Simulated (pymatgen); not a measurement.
# X-ray and neutron powder patterns of CsCu₂I₃

CsCu₂I₃ (space group Cmcm, No. 63), a = 10.548 Å, b = 13.172 Å and c = 6.097 Å. The two patterns below are simulations from the same structure, for Ag Kα radiation (0.5609 Å) and neutrons of 1 Å (without magnetic scattering). The axis d doesn’t depend on the wavelength, so lines of the same planes stand at the same place.

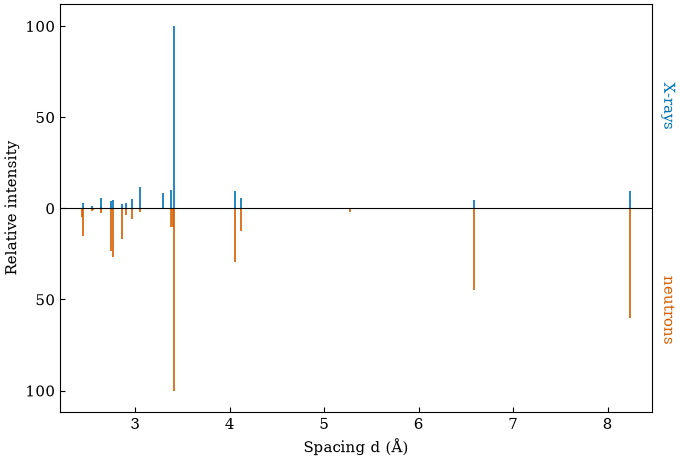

(221), at d = 3.412 Å, is the strongest line with both in the range shown. (110) goes from 10 % with X-rays to 60 % with neutrons. X-rays scatter from electrons, so Cs with 55 of them outweighs Cu with 29, and the atoms' scattering falls off towards small d. Neutrons scatter from nuclei, without such a fall-off, and with scattering lengths that have nothing to do with the number of electrons: 5.4 fm for Cs, 5.3 fm for I and 7.7 fm for Cu. The X-ray pattern was computed with a B factor of 0.3 Å², the neutron pattern with the atoms at rest. Both patterns are scaled to their strongest line in the range shown; lines under about 0.5 % are missing.

Wall times of the underlying runs (pymatgen, CsCu2I3), all on 1 thread of Arm Neoverse V1, shared host:

| run | wall time |
| --- | --- |
| X-ray powder pattern | 1.4 s |
| neutron powder pattern | 1.4 s |
